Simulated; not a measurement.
**HfO2: converging an optical spectrum**

Numerical settings are varied one series at a time, to find where the response of HfO2 stops changing and what that costs.

Program: an electronic-structure code. Level of theory: DFT, PBE, plane-wave PAW, default files, scalar-relativistic, independent-particle optical response without local fields. Results are calculated unless marked as measured.

## Step 1: The starting structure

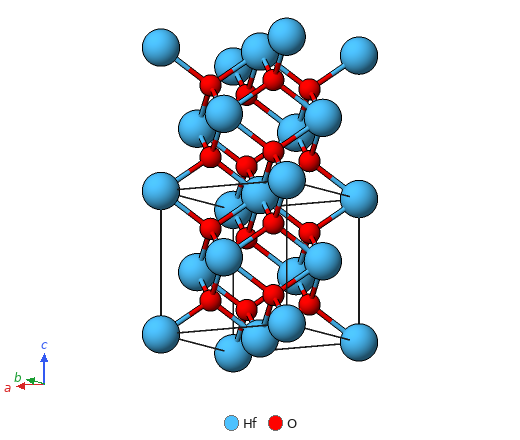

The cell as given, from a free direction (hafnium blue, oxygen red). 1×1×2 cells are drawn. This picture shows the conventional cell, with its axes. Some periodic images of atoms are drawn too.

## Step 2: Ground state and bands

First the ground state: is it a metal or has it a gap?

The input, input.yaml:

```yaml
crystal:
  lattice:
    - [0.0, 2.5575, 2.5575]
    - [2.5575, 0.0, 2.5575]
    - [2.5575, 2.5575, 0.0]
  atoms:
    - { symbol: Hf, position: [0.0, 0.0, 0.0] }
    - { symbol: O, position: [0.75, 0.75, 0.75] }
    - { symbol: O, position: [0.25, 0.25, 0.25] }
kpoints:
  mp_grid: { grid: [8, 8, 8] }
  band_path:
    path:
      - [[0.0, 0.0, 0.0], [0.5, 0.0, 0.5], [0.5, 0.25, 0.75], [0.375, 0.375, 0.75], [0.0, 0.0, 0.0], [0.5, 0.5, 0.5], [0.625, 0.25, 0.625], [0.5, 0.25, 0.75], [0.5, 0.5, 0.5], [0.375, 0.375, 0.75]]
      - [[0.625, 0.25, 0.625], [0.5, 0.0, 0.5]]
    npoints: 5
scf:
  occupations: { method: fermi_dirac, width: 0.05 }
  n_extra_bands: 7
hamiltonian:
  xc: pbe
  pseudopotentials: { kind: paw }
output:
  forces: true
  stress: true
  populations: true
  write_bands: true
```

The run is started by

```console
> dft run input.yaml --threads 4 --pin off --max-ram 8192MiB --backend cpu --events-out ev --progress --plain --runs-dir out
```

The log of the run:

```text
[...]
Crystal: 3 atoms, lattice volume = 33.456 Å³
Basis set: ecut = 420 eV, 645 PW (Γ), exchange–correlation on 50×50×50 points (8 copies of the dense FFT grid, shifted against one another)
Bands: 26, of which v1, the nominal top of the filled ones, is band 19 counted from 1 (18 counted from 0)
[...]
Space group: Fm-3m (ITA 225), of the structure as read, at distance tolerance 3.2e-5 Å
k-points: 29 of 512
[...]
preconditioner: auto → none  [insulator: Δε(μ)=3.739 eV  Ē_g=20.157 eV  σ=0.050 eV  W_gap=1.00  n_scr=14 (ndim 8)  ℏωp=38.5 eV  f_vac=0.066  D(μ)=0.00/eV (n_scr^D=0)  ε∞_Penn≈4.7]
[...]
SCF 1 converged in 6 iterations: F = -16861.407420 eV  dr2 = 1.53e-8
[...]
SCF converged after 6 iterations
Free energy (F): -16861.407420 eV
[...]
Fermi energy:    17.393790 eV
[...]
```

Elapsed: 0.68 s, on 4 threads of Arm Neoverse V2, shared host; peak memory 0.39 GiB.

There is a gap, 3.72 eV on the path, so no carriers' term is needed. The cell is left with a pressure of -2.5 GPa, as it stands unrelaxed at this level.

## Step 3: Spectrum

The spectrum is a sum over vertical transitions between filled and empty bands at the fixed density, so many empty bands are needed.

input.yaml, the sections that differ from step 2:

```yaml
kpoints:
  mp_grid: { grid: [8, 8, 8] }
scf:
  occupations: { method: fixed }
output:
  optics:
    e_range: [0, 15]
    de: 0.05
    sigma: 0.15
    nscf_kmesh: { grid: [12, 12, 12] }
    bands: { spectra_wanted_up_to: 15 }
# crystal, hamiltonian: as in step 2
```

The log of the run:

```text
[...]
Crystal: 3 atoms, lattice volume = 33.456 Å³
Basis set: ecut = 420 eV, 645 PW (Γ)
Bands: 23, of which v1, the nominal top of the filled ones, is band 19 counted from 1 (18 counted from 0)
[...]
k-points: 29 of 512
[...]
SCF 1 converged in 9 iterations: F = -16861.407318 eV  dr2 = 8.81e-12
[...]
SCF converged after 9 iterations
Free energy (F): -16861.407318 eV
[...]
Fermi energy:    15.524900 eV
[...]
(head of the table of spectra)
# eps_inf(xx yy zz) = 5.494033 5.494033 5.494033
# eps_inf_bands = all
# eps_inf_summed_bands(xx yy zz) = 5.363348 5.363348 5.363348
# eps_inf_completed(xx yy zz) = 5.494033 5.494033 5.494033
# k_sum = mesh_cells
# eps2_relative_error = 0.0023
# eps_inf_relative_error = 0.0038
# f_sum_n_eff(xx yy zz) = 17.909999 17.909999 17.909999 of n_electrons = 38.000000
# f_sum_n_eff_momentum_only(xx yy zz) = 16.118671 16.118671 16.118671
# n_bands = 34
# n_bands_set_by = photon_energy
# valid_up_to_ev = 25.514582
# evaluated_top_ev = 90.450000
# all_electron_strengths = true
# band_completion = completed
# lanczos_steps = 8
# wanted_up_to_ev = 15.000000
# change_inside_cells = 0.0003 (estimated)
```

The job ended after 6.9 s (4 threads; peak memory 0.9 GiB).

Table of Im ε, any direction by photon energy; read off at these points:

```csv
photon energy (eV),"Im ε, any direction"
3.0,0
4.0,0.00411
5.0,4.00
5.2,4.52
6.0,3.58
7.0,5.98
8.0,9.37
9.0,10.3
10.0,4.48
11.0,3.50
11.4,4.39
12.0,2.49
13.0,1.08
14.0,1.38
15.0,0.874
```

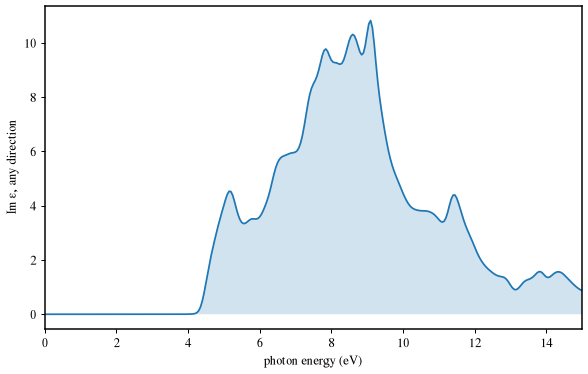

Im ε, any direction, plotted against photon energy.

The Im ε, any direction has its highest peak at 9.1 eV. 

## Step 4: K-mesh of the sum at mesh points

A plain sum over mesh points converges slowly, because sharp features of the joint density of states are sampled at few places.

Changes to input.yaml since step 3:

```diff
@@ -21,3 +21,4 @@
     sigma: 0.15
-    nscf_kmesh: { grid: [12, 12, 12] }
+    nscf_kmesh: { grid: [5, 5, 5] }
+    kdotp_interpolation: "off"
     bands: { spectra_wanted_up_to: 15 }
```

The other runs of the series differ from it in this setting alone.

```csv
k-mesh of the sum at mesh points,"electronic dielectric constant ε∞, mean over x, y and z (by symmetry where fewer were run)",against the last (%),curve against the last (%),time,memory (GiB)
5×5×5,5.498,+0.12,31.9,1.8 s,0.37
6×6×6,5.494,+0.04,29.0,1.9 s,0.39
8×8×8,5.492,+0.00,15.7,2.5 s,0.41
11×11×11,5.492,+0.00,6.4,3.8 s,0.45
15×15×15,5.492,+0.00,3.1,6.8 s,0.55
20×20×20,5.492,+0.00,0.0,13 s,0.78
```

The curve's departure is the area between Im ε of a run and of the last, over the area under the last, as far as both reach. Times are for 4 threads of Arm Neoverse V2, shared host.

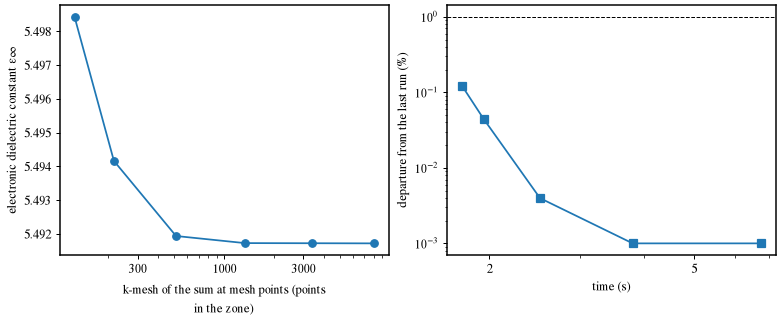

The result against the k-mesh of the sum at mesh points, and its departure from the last run against time; the dashed line marks 1 %.

The Im ε has structure finer than the step of the table below, so its rows give means over 1 eV, whole bins alone (the curve runs from 0 to 15 eV). Peaks (eV: height): 5×5×5 5.0: 5.66, 6.0: 5.59, 6.8: 9.54, 7.8: 16.0, 8.3: 13.1, 9.2: 10.6, 9.5: 11.4; 11×11×11 6.8: 7.31, 7.8: 10.0, 8.8: 10.9; 20×20×20 9.1: 10.9.

The runs together. Table of Im ε by photon energy; means over each step:

```csv
photon energy (eV),5×5×5,11×11×11,20×20×20
3,0,0,0
4,0.452,0.122,0.117
5,2.57,3.38,3.39
6,4.70,3.97,3.95
7,4.88,6.34,6.46
8,11.9,9.42,9.36
9,7.91,9.55,9.53
10,4.84,4.74,4.71
11,4.20,3.78,3.78
12,2.39,2.61,2.62
13,1.18,1.22,1.21
14,1.56,1.46,1.46
```

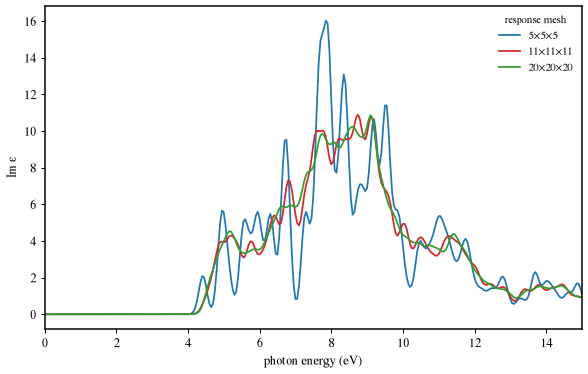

Im ε, plotted against photon energy.

Even the cheapest run, 5×5×5, lies within 1 % of the last. The whole curve is within 5 % from 15×15×15 on.

## Step 5: K-mesh with k·p interpolation

Interpolation inside the mesh's cells should converge on much coarser meshes.

Changes to input.yaml since step 4:

```diff
@@ -21,4 +21,3 @@
     sigma: 0.15
-    nscf_kmesh: { grid: [5, 5, 5] }
-    kdotp_interpolation: "off"
+    nscf_kmesh: { grid: [4, 4, 4] }
     bands: { spectra_wanted_up_to: 15 }
```

The other runs of the series differ from it in this setting alone.

```csv
k-mesh with k·p interpolation,"electronic dielectric constant ε∞, mean over x, y and z (by symmetry where fewer were run)",against the last (%),main peak (eV),curve against the last (%),time,memory (GiB)
4×4×4,5.5,+0.13,9.09,0.4,2.1 s,0.58
6×6×6,5.494,+0.02,9.09,0.1,3.1 s,0.64
8×8×8,5.494,+0.01,9.09,0.0,4.8 s,0.7
12×12×12,5.494,+0.02,9.09,0.1,6.9 s,0.9
16×16×16,5.493,+0.00,9.09,0.0,12 s,1.2
```

Times are for 4 threads of Arm Neoverse V2, shared host.

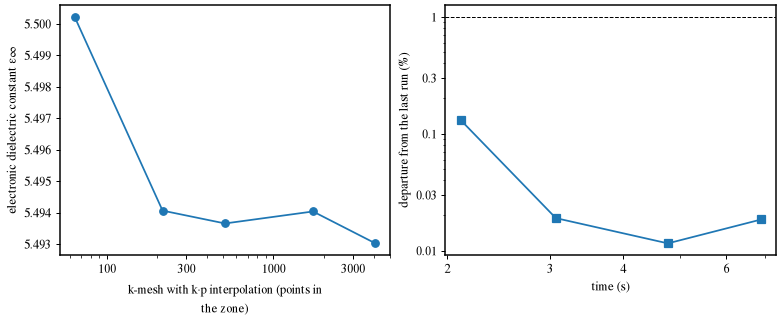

The result against the k-mesh with k·p interpolation, and its departure from the last run against time; the dashed line marks 1 %.

The runs together. Im ε against photon energy; read off at these points:

```csv
photon energy (eV),4×4×4,8×8×8,16×16×16
3.0,0,0,0
4.0,0.00429,0.00403,0.00404
5.0,4.03,4.01,4.01
5.2,4.53,4.51,4.51
6.0,3.61,3.58,3.58
7.0,6.02,5.98,5.98
8.0,9.46,9.37,9.37
9.0,10.3,10.3,10.3
10.0,4.47,4.47,4.47
11.0,3.50,3.50,3.50
11.4,4.39,4.38,4.38
12.0,2.49,2.50,2.50
13.0,1.09,1.08,1.08
14.0,1.39,1.38,1.38
15.0,0.881,0.872,0.871
```

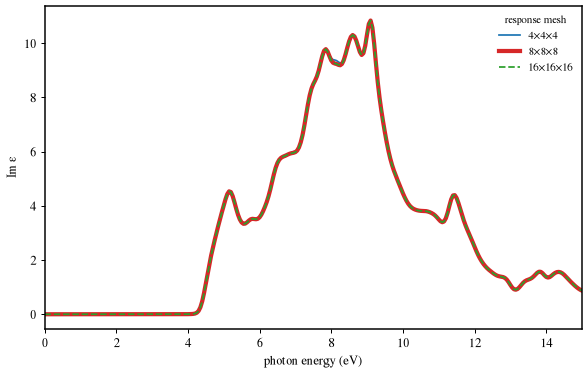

Im ε against photon energy.

Even the cheapest run, 4×4×4, lies within 1 % of the last. The whole curve is within 5 % from 4×4×4 on.

## Step 6: Number of bands

Each empty band adds transitions at higher energy and a little to the static response.

Changes to input.yaml since step 5:

```diff
@@ -21,3 +21,3 @@
     sigma: 0.15
-    nscf_kmesh: { grid: [4, 4, 4] }
-    bands: { spectra_wanted_up_to: 15 }
+    nscf_kmesh: { grid: [12, 12, 12] }
+    bands: { spectra_wanted_up_to: 6 }
```

The other runs of the series differ from it in this setting alone.

```csv
number of bands,ε∞ from the summed bands alone,against the last (%),time,memory (GiB)
25 bands,4.85,-11.05,6.7 s,0.8
29 bands,5.182,-4.96,6.5 s,0.86
34 bands,5.363,-1.63,6.9 s,0.9
45 bands,5.42,-0.59,7.3 s,0.94
64 bands,5.452,+0.00,8.5 s,0.98
```

Times are for 4 threads of Arm Neoverse V2, shared host.

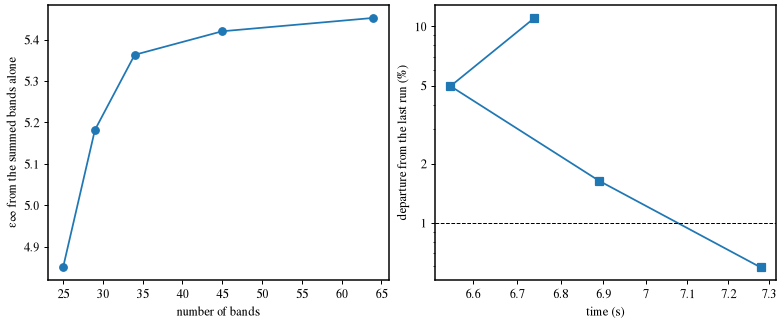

The result against the number of bands, and its departure from the last run against time; the dashed line marks 1 %.

The runs together. Table of Im ε by photon energy; read off at these points:

```csv
photon energy (eV),25 bands,34 bands = 64 bands
3.50,0,0
4.00,0.00413,0.00411
4.50,1.13,1.12
5.00,4.00,4.00
5.15,4.53,4.53
5.50,3.39,3.39
6.00,3.58,3.58
6.50,5.58,5.57
7.00,5.98,5.98
7.50,8.48,8.48
```

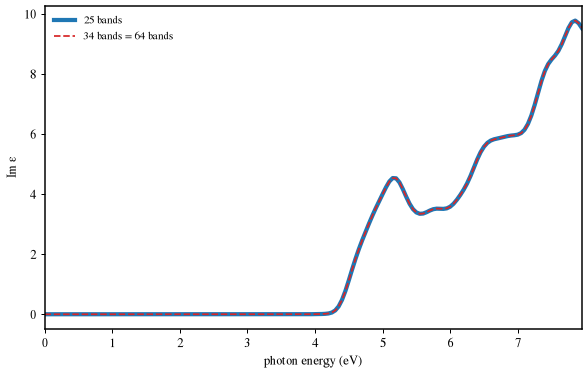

Im ε, plotted against photon energy.

From 45 bands on, the result stays within 1 % of the last run, at 85 % of its time. With the program's estimate for the higher bands added, the runs give 5.493 to 5.496, so the estimate removes most of this error.

## Step 7: Basis size

The basis has to describe filled and empty states alike.

Changes to input.yaml since step 6:

```diff
@@ -16,2 +16,4 @@
   pseudopotentials: { kind: paw }
+basis:
+  ecutwfc: 230.0
 output:
@@ -22,2 +24,2 @@
     nscf_kmesh: { grid: [12, 12, 12] }
-    bands: { spectra_wanted_up_to: 6 }
+    bands: { spectra_wanted_up_to: 15 }
```

The other runs of the series differ from it in this setting alone.

```csv
basis size,"electronic dielectric constant ε∞, mean over x, y and z (by symmetry where fewer were run)",against the last (%),main peak (eV),curve against the last (%),time,memory (GiB)
230 eV,5.698,+3.73,9.07,10.2,4.7 s,0.82
290 eV,5.515,+0.41,9.06,1.7,5.6 s,0.85
360 eV,5.511,+0.34,9.09,0.6,6.1 s,0.89
420 eV,5.494,+0.02,9.09,0.1,6.9 s,0.9
520 eV,5.493,-0.00,9.09,0.0,8.6 s,0.92
670 eV,5.493,+0.00,9.09,0.0,11 s,0.97
```

Times are for 4 threads of Arm Neoverse V2, shared host.

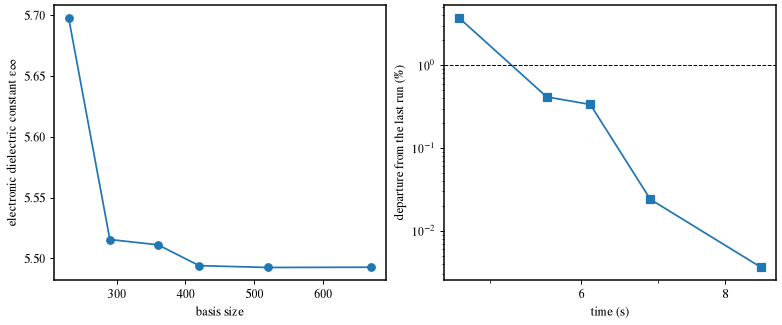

The result against the basis size, and its departure from the last run against time; the dashed line marks 1 %.

From 290 eV on, the result stays within 1 % of the last run, at 49 % of its time. The whole curve is within 5 % from 290 eV on.

## Step 8: K-mesh of the static perturbation run

This series holds local fields and the functional's kernel, unlike the sums above. Perturbation theory needs no empty bands, but the field response converges with the mesh more slowly than the energy.

input.yaml, the sections that differ from step 7:

```yaml
kpoints:
  mp_grid: { grid: [4, 4, 4] }
dielectric:
  field_mesh: kpoints
# crystal, scf, hamiltonian: as in step 7
# basis: removed
# output: removed
```

The other runs of the series differ from it in this setting alone.

```csv
k-mesh of the static perturbation run,"electronic dielectric constant ε∞, mean over x, y and z (by symmetry where fewer were run)",against the last (%),time,memory (GiB)
4×4×4,5.134,-3.34,1.4 s,0.4
6×6×6,5.299,-0.24,3.4 s,0.43
8×8×8,5.311,-0.02,4.7 s,0.49
10×10×10,5.312,+0.00,7.1 s,0.61
```

Times are for 4 threads of Arm Neoverse V2, shared host.

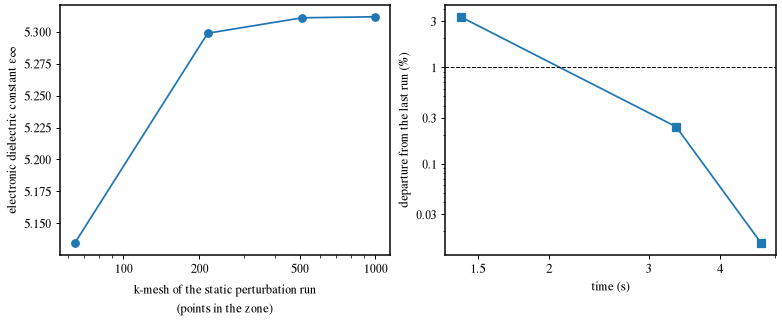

The result against the k-mesh of the static perturbation run, and its departure from the last run against time; the dashed line marks 1 %.

From 6×6×6 on, the result stays within 1 % of the last run, at 47 % of its time.

## Step 9: Summary of results

```yaml
k_mesh_of_the_sum_at_mesh_points: 5×5×5 (5.498, 1.8 s)
k_mesh_with_k_p_interpolation: 4×4×4 (5.500, 2.1 s)
number_of_bands: 45 bands (5.420, 7.3 s)
basis_size: 290 eV (5.515, 5.6 s)
k_mesh_of_the_static_perturbation_run: 6×6×6 (5.299, 3.4 s)
```

What this shows: Settings that hold the static response within 1 %: number of bands (summed bands alone): 45 bands; basis size: 290 eV; k-mesh of the static perturbation run: 6×6×6; k-mesh with k·p interpolation: 4×4×4; k-mesh of the sum at mesh points: 5×5×5. The static response is most sensitive to the number of bands (summed bands alone), where the cheapest run is off by 11.0 %. For the whole curve within 5 %: k-mesh of the sum at mesh points: 15×15×15; k-mesh with k·p interpolation: 4×4×4; basis size: 290 eV. Converging each setting alone doesn't prove that they hold together. Convergence concerns the numerics only. In the base spectrum excitons and phonon-assisted transitions are missing, and so are local fields; PBE gaps are as a rule too small, which pulls the onset down and ε∞ up. In the base run ε includes the program's bounded estimate of what the bands above those summed add. Spin-orbit coupling is left out although heavy atoms are present.

[Logs are printed without paths, hosts, clocks, repeated set-up lines and the standing remarks that a program may print on its own settings, such as how far it seeks lower states.]

[Hosts, paths, dates, database ids (printed as entryN), source tags and the programs' standing remarks are cut or masked in the printed files.]
